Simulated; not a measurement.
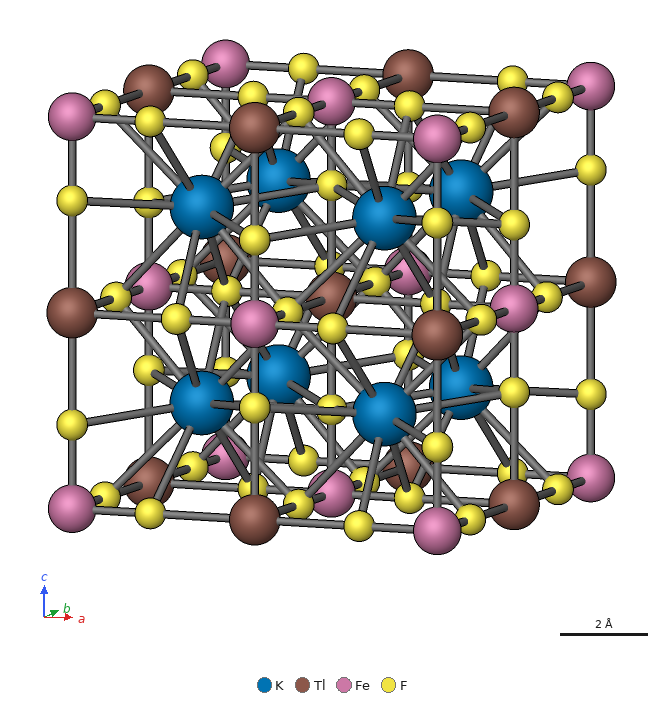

**Figure 1.** The input geometry (ball-and-stick view of the cell 4 times as large as that of the calculation, set on its symmetry axes, seen slightly off an axis).

Run report: K2TlFeF6, single-point calculation

- system: K2TlFeF6 (Fm-3m, 10 atoms in the cell)
- method: DFT PBE, scalar-relativistic, plane waves, PAW, spin-polarised

The structure derives from a Materials Project entry. Figures and captions count atoms from 1; the log counts them from 0 in places.

## Output
```
Warning: where an SCF of this run starts from atoms to list the orders of its open shells, Fe (site 3, from 0) starts with 4.00 μB on its 3d shell, in the place of the 4.29 μB that the deck gives it: its open shells can hold no more by Hund's first rule. To start from spheres of the given moment, type scf.initial_density.shell_occupations: []
Engine: dft, x86_64-unknown-linux-gnu
Pseudopotentials: kind: paw
Pseudopotential: K, paw, valence charge 9, recommended cutoff 420 eV (normal), K.paw
Pseudopotential: Tl, paw, valence charge 13, recommended cutoff 420 eV (normal), Tl.paw
Pseudopotential: Fe, paw, valence charge 16, recommended cutoff 420 eV (normal), Fe.paw
Pseudopotential: F, paw, valence charge 7, recommended cutoff 420 eV (normal), F.paw
Functional definition: PBE
  parameter kappa = 0.804
  parameter beta = 0.06672455060314922
  exchange = pbe_x(kappa = kappa, mu = beta*pi^2/3)
  correlation = pbe_c(beta = beta)
Crystal: 10 atoms, lattice volume = 192.787 Å³
Basis set: ecut = 420 eV, 3719 PW (Γ), exchange–correlation on 90×90×90 points (8 copies of the dense FFT grid, shifted against one another)
Bands: 58, of which v1, the nominal top of the filled ones, is band 45 counted from 1 (44 counted from 0)
Symmetry: 48 space group operations
Space group: Fm-3m (ITA 225), of the structure as read, at distance tolerance 5.8e-5 Å
Magnetic group: BNS 225.116 (UNI 1618), of the structure as read, at distance tolerance 5.8e-5 Å
k-points: 16 of 216
Non-local potential: K, projectors of the file, l = 0: 3, l = 1: 2, l = 2: 2
Non-local potential: Tl, projectors of the file, l = 0: 2, l = 1: 2, l = 2: 2, l = 3: 1
Non-local potential: Fe, projectors of the file, l = 0: 3, l = 1: 2, l = 2: 3, l = 3: 1
Non-local potential: F, projectors of the file, l = 0: 2, l = 1: 2, l = 2: 1
PAW form: soft (Blöchl's): semilocal exchange-correlation on the pseudo side does not see the compensation charge
PAW one-centre angular grid: K, 110 points (default); XC on 64 Gauss nodes
PAW one-centre angular grid: Tl, 590 points (default); XC on 64 Gauss nodes
PAW one-centre angular grid: Fe, 590 points (default); XC on 64 Gauss nodes
PAW one-centre angular grid: F, 110 points (default); XC on 64 Gauss nodes
Initial density: superposition of atomic densities (chi_scale 0.1, normalization cell, long waves kept (reshape's long-wave potential 0.06 eV rms))
Starting moments: Σ|m| = 5.01 μB on 7 of 10 sites
Initial wavefunctions: pseudopotential atomic-orbital guess
Functional: x = pbe(κ = 0.804, μ = 0.2195149727645171), c = pbe(β = 0.06672455060314922)
SCF iter   1: F=—  HF=-23871.601485 eV  |F-HF|=—  |Δ(HF+E_count)|=         —  Δρ=9.90e-2 (↑8.90e-2 ↓9.90e-2)  dr2=5.94e1  dr2_m=2.38e-1  M=3.967 μB ∫|m|=3.975 μB  β_m=0.30  ethr=3.10e-3  ⟨swp⟩=9.6  Hψ=8312  notcnv=0  defer=5
Mixer restart at iter 1: flushing history
preconditioner: auto → Kerker (q_TF=auto, 2.399 Å⁻¹)  [metal: Δε(μ)=0.002 eV  Ē_g=13.239 eV  σ=0.050 eV  W_gap=0.03  n_scr=58 (ndim 8)  ℏωp=23.5 eV  f_vac=0.059  D(μ)=12.33/eV (n_scr^D=136)]
spin=Collinear: Kerker preconditioning applied to the charge; magnetization (m = ρ↑ − ρ↓) channel mixes plain (no charge-response kernel on spin).
SCF iter   2: F=—  HF=-23858.329746 eV  |F-HF|=—  |Δ(HF+E_count)|=    1.33e1  Δρ=3.70e-2 (↑3.70e-2 ↓3.52e-2)  dr2=1.25e1  dr2_m=4.92e-1  M=4.943 μB ∫|m|=4.953 μB  β_m=0.36  ethr=3.10e-3  ⟨swp⟩=3.5  Hψ=4152  notcnv=0  defer=218
SCF iter   3: F=—  HF=-23855.628921 eV  |F-HF|=—  |Δ(HF+E_count)|=    2.70e0  Δρ=2.11e-2 (↑1.95e-2 ↓2.11e-2)  dr2=3.81e0  dr2_m=3.35e-1  M=5.000 μB ∫|m|=5.026 μB  β_m=0.61  ethr=3.10e-3  ⟨swp⟩=3.2  Hψ=3460  notcnv=0  defer=199
SCF iter   4: F=—  HF=-23857.328331 eV  |F-HF|=—  |Δ(HF+E_count)|=    1.70e0  Δρ=1.77e-2 (↑6.03e-3 ↓1.77e-2)  dr2=1.46e0  dr2_m=1.15e-1  M=5.000 μB ∫|m|=5.042 μB  β_m=0.62  ethr=3.10e-3  ⟨swp⟩=2.8  Hψ=3374  notcnv=0  defer=211
SCF iter   5: F=—  HF=-23857.333950 eV  |F-HF|=—  |Δ(HF+E_count)|=   5.62e-3  Δρ=7.79e-3 (↑4.07e-3 ↓7.79e-3)  dr2=3.83e-1  dr2_m=3.15e-2  M=5.000 μB ∫|m|=5.039 μB  β_m=0.81  ethr=1.64e-3  ⟨swp⟩=2.9  Hψ=2482  notcnv=0  defer=211
SCF iter   6: F=—  HF=-23857.211649 eV  |F-HF|=—  |Δ(HF+E_count)|=   1.22e-1  Δρ=4.47e-3 (↑1.92e-3 ↓4.47e-3)  dr2=2.10e-2  dr2_m=1.42e-2  M=5.000 μB ∫|m|=5.041 μB  β_m=0.80  ethr=4.31e-4  ⟨swp⟩=3.1  Hψ=3076  notcnv=0  defer=210
SCF iter   7: F=—  HF=-23857.257584 eV  |F-HF|=—  |Δ(HF+E_count)|=   4.59e-2  Δρ=3.40e-3 (↑7.23e-4 ↓3.40e-3)  dr2=2.25e-2  dr2_m=4.83e-3  M=5.000 μB ∫|m|=5.043 μB  β_m=0.90  ethr=2.36e-5  ⟨swp⟩=2.0  Hψ=3107  notcnv=0  defer=210
SCF iter   8: F=—  HF=-23857.264074 eV  |F-HF|=—  |Δ(HF+E_count)|=   6.49e-3  Δρ=9.82e-4 (↑6.34e-4 ↓9.82e-4)  dr2=1.28e-3  dr2_m=9.73e-4  M=5.000 μB ∫|m|=5.047 μB  β_m=0.91  ethr=2.36e-5  ⟨swp⟩=2.0  Hψ=3476  notcnv=0  defer=210
SCF iter   9: F=—  HF=-23857.264178 eV  |F-HF|=—  |Δ(HF+E_count)|=   1.03e-4  Δρ=4.31e-4 (↑3.32e-4 ↓4.31e-4)  dr2=2.21e-4  dr2_m=2.18e-4  M=5.000 μB ∫|m|=5.046 μB  β_m=0.95  ethr=1.44e-6  ⟨swp⟩=2.0  Hψ=2240  notcnv=0  defer=210
SCF iter  10: F=—  HF=-23857.264282 eV  |F-HF|=—  |Δ(HF+E_count)|=   1.04e-4  Δρ=4.00e-5 (↑2.83e-5 ↓4.00e-5)  dr2=6.68e-6  dr2_m=4.66e-7  M=5.000 μB ∫|m|=5.045 μB  β_m=0.98  ethr=2.48e-7  ⟨swp⟩=2.0  Hψ=2976  notcnv=0  defer=210
SCF iter  11: F=—  HF=-23857.264260 eV  |F-HF|=—  |Δ(HF+E_count)|=   2.12e-5  Δρ=1.35e-5 (↑1.35e-5 ↓1.13e-5)  dr2=1.44e-6  dr2_m=4.35e-8  M=5.000 μB ∫|m|=5.045 μB  β_m=0.99  ethr=7.51e-9  ⟨swp⟩=2.0  Hψ=2704  notcnv=0  defer=210
SCF iter  12: F=—  HF=-23857.264262 eV  |F-HF|=—  |Δ(HF+E_count)|=   1.74e-6  Δρ=8.10e-6 (↑7.26e-6 ↓8.10e-6)  dr2=3.81e-7  dr2_m=7.59e-9  M=5.000 μB ∫|m|=5.045 μB  β_m=0.97  ethr=1.62e-9  ⟨swp⟩=2.0  Hψ=2857  notcnv=0  defer=210
SCF iter  13: F=—  HF=-23857.264262 eV  |F-HF|=—  |Δ(HF+E_count)|=   1.72e-7  Δρ=3.67e-6 (↑2.62e-6 ↓3.67e-6)  dr2=6.83e-8  dr2_m=1.40e-9  M=5.000 μB ∫|m|=5.045 μB  β_m=0.99  ethr=4.28e-10  ⟨swp⟩=2.0  Hψ=3088  notcnv=0  defer=210
SCF iter  14: F=-23857.264262 eV  HF=-23857.264262 eV  |F-HF|=3.03e-9  |Δ(HF+E_count)|=   1.53e-8  Δρ=8.52e-7 (↑8.52e-7 ↓7.45e-7)  dr2=8.81e-9  dr2_m=3.41e-11  M=5.000 μB ∫|m|=5.045 μB  ethr=7.68e-11  ⟨swp⟩=14.5  Hψ=13818  notcnv=0
SCF 1 converged in 14 iterations: F = -23857.264262 eV  dr2 = 8.81e-9
  greatest PAW one-centre occupation: 1.003 electrons in one spin orbital (limit 2), on the Fe atom at site 3 (counted from 0), in its partial waves of l = 1
```

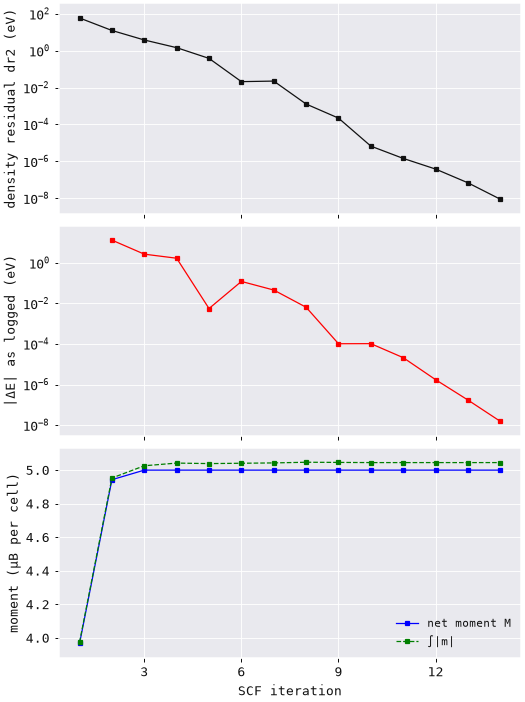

**Figure 2.** Convergence of the self-consistent field: density residual dr2, size of the energy change and magnetic moment against the SCF iteration. The residual falls almost steadily, with no more than small rises. The net moment goes from 4.0 to 5.0 μB per cell.

```
SCF converged after 14 iterations
Magnetization: 5.0000 μB (47.0000 up, 42.0000 down)
Absolute magnetization: 5.0450 μB (∫|ρ↑−ρ↓|, with the PAW one-centre terms)
Spin contamination: 0.0034 ħ² per cell (⟨S²⟩ above its minimum at these occupations)
Per-site moments (μB) at R_I (Å): [(0.0005315680855276589, 1.3443341422944008), (0.0005315680855276896, 1.3443341422944006), (0.019649513948510434, 1.0821398957620028), (3.9017370878158375, 0.8092153507879971), (0.11061680022694706, 0.8092153507879972), (0.11061680022694681, 0.8092153507879971), (0.11061680022694685, 0.8092153507879971), (0.11061680022694695, 0.8092153507879972), (0.11061680022694713, 0.8092153507879971), (0.1106168002269471, 0.8092153507879972)]
Free energy (F): -23857.264262 eV
Harris-Foulkes:  -23857.264262 eV  (|F-HF|=3.03e-9)
Internal energy: -23857.264262 eV  (E = F + TS)
E sigma→0 (E₀):  -23857.264262 eV
Fermi energy:    4.320706 eV
--- Per-component energies (eV) ---
  E_band       = -959.595870
  E_kinetic    = 2408.404712
  E_local      = -10421.565557  (includes V_loc(G=0)·N_el)
  E_nonlocal   = 1010.121753
  E_hartree    = 4147.384893
  E_xc         = -1095.099132
  E_vxc        = -1232.940506  (∫ρ·V_xc dr)
  E_paw        = -14293.927542  (= ΣΔE_a)
  E_vpaw       = -1018.403651  (= ΣTr[D̂ρ^β])
  E_aug_tail   = 0.013669  (compensation charges beyond the density's cutoff)
  E_ewald      = -5612.597059
  E_smearing   = -0.000000  (= −TS)
  E_closure    = 0.000000  (closes the sum)
  Σ components = -23857.264262   (vs F -23857.264262, Δ=0.00e0)
--- Forces (eV/Å), atoms counted from 1 ---
  atom   1  K      0.00000000    -0.00000000     0.00000000
  atom   2  K      0.00000000     0.00000000    -0.00000000
  atom   3  Tl     0.00000000     0.00000000    -0.00000000
  atom   4  Fe     0.00000000    -0.00000000    -0.00000000
  atom   5  F      0.00000000     0.00000000    -0.00204442
  atom   6  F      0.00204442    -0.00000000     0.00000000
  atom   7  F     -0.00000000     0.00000000     0.00204442
  atom   8  F     -0.00000000    -0.00204442    -0.00000000
  atom   9  F      0.00000000     0.00204442    -0.00000000
  atom  10  F     -0.00204442     0.00000000    -0.00000000
  max |Σ_I F_I| component: 4.34e-19 eV/Å
--- Stress (GPa, compression-positive) ---
       -0.016726       0.000000       0.000000
        0.000000      -0.016726      -0.000000
       -0.000000      -0.000000      -0.016726
  P = ⅓ Tr σ = -0.0167 GPa (-0.167 kbar)
--- Band table (eV; the first three rows and the last of 32) ---
  k-point 0 ↑: bands = ["-87.1895", "-53.1607", "-53.1607", "-53.1607", "-25.7236", "-25.7175", "-18.7388", "-18.3568", "-18.3568", "-18.3568", "-18.3139", "-18.3139", "-9.2132", "-9.2132", "-9.2132", "-9.1741", "-9.1741", "-9.1741", "-5.8186", "-5.8186", "-5.7812", "-5.7812", "-5.7812", "-2.8505", "-2.0301", "-2.0301", "-1.5180", "-1.5180", "-1.5180", "-1.0073", "-1.0073", "-1.0073", "0.5632", "0.5632", "0.5632", "0.5714", "0.5714", "0.5714", "1.0144", "1.0144", "1.0144", "1.0916", "1.0916", "1.0916", "1.6742", "3.0122", "3.0122", "8.3379", "8.6155", "8.6155", "8.6155", "10.3756", "10.3756", "11.7611", "11.9898", "11.9898", "11.9898", "12.6596"]
  k-point 1 ↑: bands = ["-87.1895", "-53.1607", "-53.1607", "-53.1607", "-25.7231", "-25.7178", "-18.7335", "-18.3639", "-18.3563", "-18.3563", "-18.3146", "-18.3146", "-9.2095", "-9.2095", "-9.2062", "-9.1757", "-9.1757", "-9.1733", "-5.8151", "-5.8151", "-5.7821", "-5.7811", "-5.7811", "-2.7497", "-2.1074", "-2.1074", "-1.5275", "-1.5144", "-1.5144", "-1.1510", "-0.8878", "-0.8878", "0.3546", "0.5333", "0.5333", "0.5764", "0.5839", "0.5839", "0.9843", "0.9843", "0.9994", "1.0881", "1.1058", "1.1058", "1.9620", "2.9333", "2.9333", "7.9035", "8.7151", "8.7151", "9.2618", "10.4862", "10.4862", "11.3580", "11.8937", "11.8937", "12.0015", "12.4448"]
  k-point 2 ↑: bands = ["-87.1895", "-53.1607", "-53.1607", "-53.1607", "-25.7219", "-25.7188", "-18.7222", "-18.3786", "-18.3552", "-18.3552", "-18.3160", "-18.3160", "-9.2002", "-9.2002", "-9.1910", "-9.1806", "-9.1806", "-9.1728", "-5.8081", "-5.8081", "-5.7837", "-5.7807", "-5.7807", "-2.4626", "-2.2314", "-2.2314", "-1.5977", "-1.5057", "-1.5057", "-1.4834", "-0.6718", "-0.6718", "0.0998", "0.4783", "0.4783", "0.6063", "0.6143", "0.6143", "0.9170", "0.9170", "0.9670", "1.0749", "1.1285", "1.1285", "2.3801", "2.7754", "2.7754", "7.6267", "8.9088", "8.9088", "9.7970", "10.7959", "10.7959", "11.4504", "11.6953", "11.7295", "11.7295", "12.0364"]
  k-point 15 ↓: bands = ["-82.1733", "-48.2689", "-48.2689", "-48.2689", "-25.7203", "-25.7193", "-18.5015", "-18.1579", "-18.1475", "-18.1471", "-18.1128", "-18.0958", "-9.2006", "-9.1953", "-9.1929", "-9.1761", "-9.1657", "-9.1619", "-5.8067", "-5.7850", "-5.7718", "-5.7688", "-5.7673", "-2.0737", "-1.3380", "-0.7881", "-0.6366", "-0.5739", "-0.5141", "-0.4296", "-0.4090", "-0.3259", "0.3883", "0.4955", "0.5453", "0.6499", "0.6565", "0.6967", "1.0304", "1.0614", "1.1343", "2.1819", "4.6963", "4.7276", "4.7484", "6.0045", "6.3892", "8.2066", "8.6029", "8.8669", "10.6326", "10.6669", "10.9493", "11.6113", "11.8139", "11.8459", "12.0554", "12.1033"]
--- Löwdin populations: 10 sites ---
  site symbol       q [e]    m [muB]
     0      K      8.1615     0.0023
     1      K      8.1615     0.0023
     2     Tl     12.4925     0.0487
     3     Fe     14.2845     4.0632
     4      F      7.6029     0.1424
     5      F      7.6029     0.1424
     6      F      7.6029     0.1424
     7      F      7.6029     0.1424
     8      F      7.6029     0.1424
     9      F      7.6029     0.1424
  spilling = 0.003174 (of n_electrons = 89.000000)
```

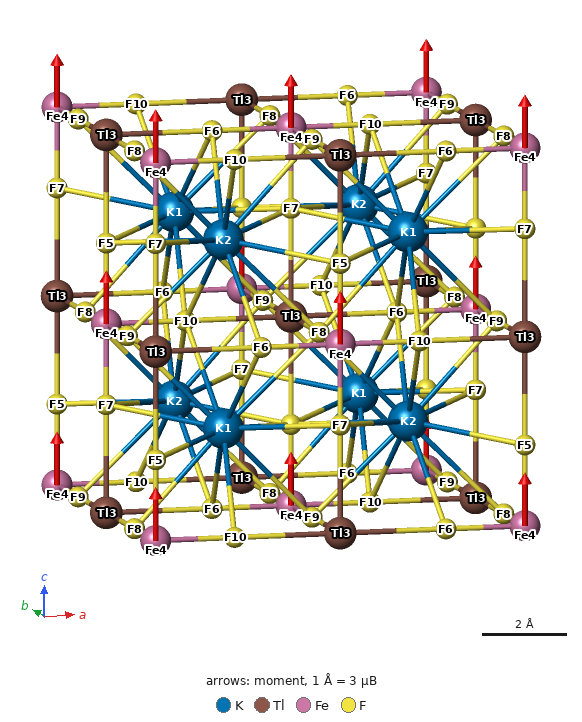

**Figure 3.** Magnetic moments of the sites as red arrows (ball-and-stick view of the cell 4 times as large as that of the calculation, set on its symmetry axes, seen slightly off an axis; atoms are numbered from 1 in the order of the input); small moments hardly show. The run is collinear, so the axis drawn is arbitrary. Site moments: Fe4 (3.90 μB); all 6 F atoms (0.11 μB). They are counted near the atoms and needn't add up to the moment of the cell.

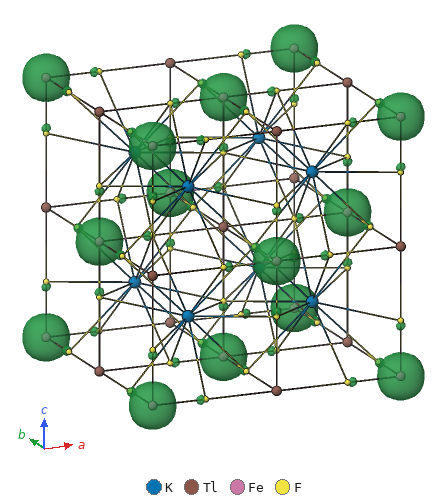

**Figure 4.** Isosurface of the spin density (up minus down) at +0.3 e/Å³ (green), seen slightly off an axis. Sticks mark near contacts. The outline is the cell set on symmetry axes. The cell of the calculation (10 atoms) carries 5.0 μB net. Core electrons are frozen (PAW), so the fields are smoothed inside the atomic spheres.

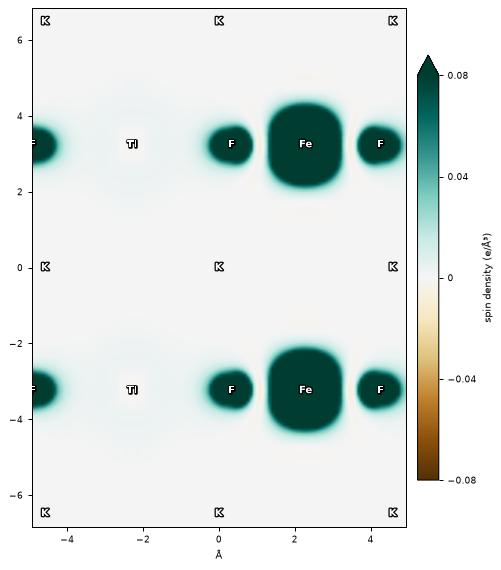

**Figure 5.** Magnetisation density (up minus down) on the (011) plane of the conventional cell. The plane passes through K, Tl, Fe and F nuclei. The cell of the calculation (10 atoms) carries 5.0 μB net.

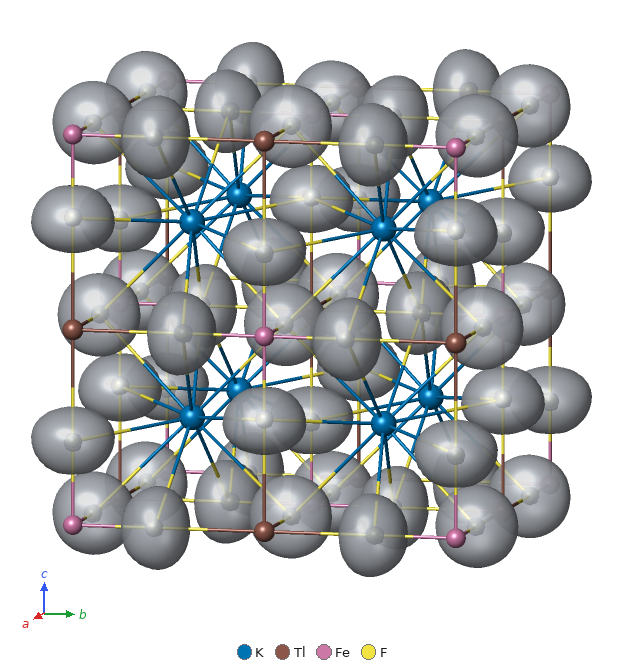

**Figure 6.** Isosurface of the ELF at 0.6 (grey), seen slightly off an axis. Only the valence region is drawn (cores and ρ < 0.01 e/Å³ removed). Sticks mark near contacts. The outline is the cell set on symmetry axes. Along the contacts the grid gives the following. Fe–F (1.96 Å): the ELF is about 0.15 at the midpoint.

This output came from the following input.

## Input
```yaml
crystal:
  lattice:
    - [0.0, 4.585103628, 4.585103628]
    - [4.585103628, 0.0, 4.585103628]
    - [4.585103628, 4.585103628, 0.0]
  atoms:
    - { symbol: K, position: [0.25, 0.25, 0.25] }
    - { symbol: K, position: [0.75, 0.75, 0.75] }
    - { symbol: Tl, position: [0.5, 0.5, 0.5] }
    - { symbol: Fe, position: [0.0, 0.0, 0.0], spin: 4.29 }
    - { symbol: F, position: [0.2139247379, 0.2139247379, 0.7860752621], spin: 0.12 }
    - { symbol: F, position: [0.2139247379, 0.7860752621, 0.7860752621], spin: 0.12 }
    - { symbol: F, position: [0.7860752621, 0.7860752621, 0.2139247379], spin: 0.12 }
    - { symbol: F, position: [0.2139247379, 0.7860752621, 0.2139247379], spin: 0.12 }
    - { symbol: F, position: [0.7860752621, 0.2139247379, 0.7860752621], spin: 0.12 }
    - { symbol: F, position: [0.7860752621, 0.2139247379, 0.2139247379], spin: 0.12 }
basis:
  ecutwfc: 420
kpoints:
  mp_grid: { grid: [6, 6, 6] }
hamiltonian:
  xc: pbe
scf:
  occupations: { method: gaussian, width: 0.05 }
output:
  forces: true
  stress: true
  eigenvalues: true
  populations: true
  write_density: true
  write_potential: true
  elf: true
  volumetric_format: npy
magnetization:
  spin_polarized: true
```

Launched with:
```bash
dft run input.yaml --threads 2 --pin off --max-ram 5120MiB --backend cpu --events-out ev --progress --plain --runs-dir out
```

## Results in brief

| quantity | value |
| --- | --- |
| outcome | converged |
| space group (tolerance 0.01 Å) | Fm-3m (225) |
| electrons treated | 89 |
| free energy | −23857.2643 eV |
| Fermi energy | 4.321 eV |
| gap on the k-point mesh | 0.71 eV |
| net moment of the cell | 5.00 μB |
| integrated absolute moment | 5.04 μB |
| pressure | −0.02 GPa |
| largest force (length of the vector) | 0.002 eV/Å |
| hardware | 2 threads of Intel Xeon @ 2.50GHz (Skylake/Cascade Lake), 189 GiB of memory available, shared host |
| wall time | 76 s (CPU time 72 s) |
| peak memory | 0.7 GiB |

Semilocal DFT without U tends to delocalise the d electrons of such compounds and to underestimate the gap. Spin–orbit coupling is left out, which matters for Tl.
